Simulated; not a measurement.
# The crystal structure of ScCu

ScCu, cubic, space group Pm3̄m (No. 221); a = 3.209 Å. Cell and atoms were relaxed with PBEsol.

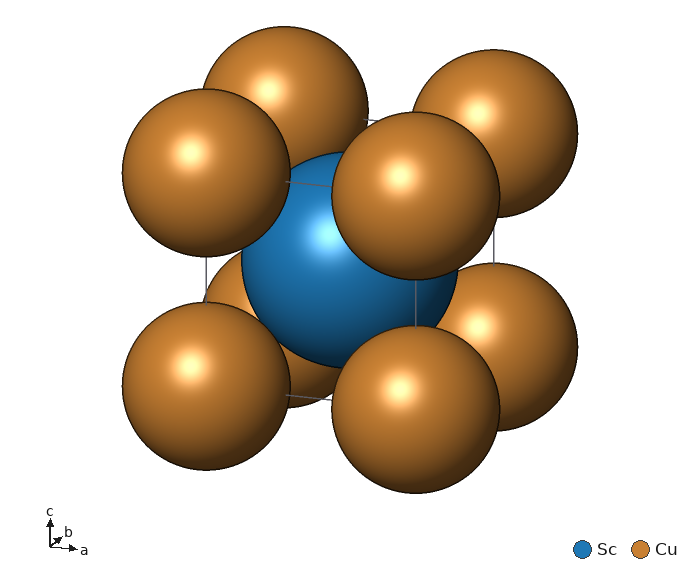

Balls are drawn so that nearest neighbours touch.

Each Sc has eight Cu and six Sc neighbours, eight at 2.78 Å and six at 3.21 Å. Around each Cu lie eight Sc, at the corners of a regular cube, 2.78 Å away.

The conventional cell holds 1 formula unit in 33.0 Å³, which makes a density of 5.45 g/cm³. Whether ScCu takes this structure at room conditions isn't tested here.

Run time: 14 s on 1 thread of Arm Neoverse V1, shared host (cell relaxation, PBEsol, ScCu, 2 atoms, k-mesh 12×12×12, cutoff 420 eV).
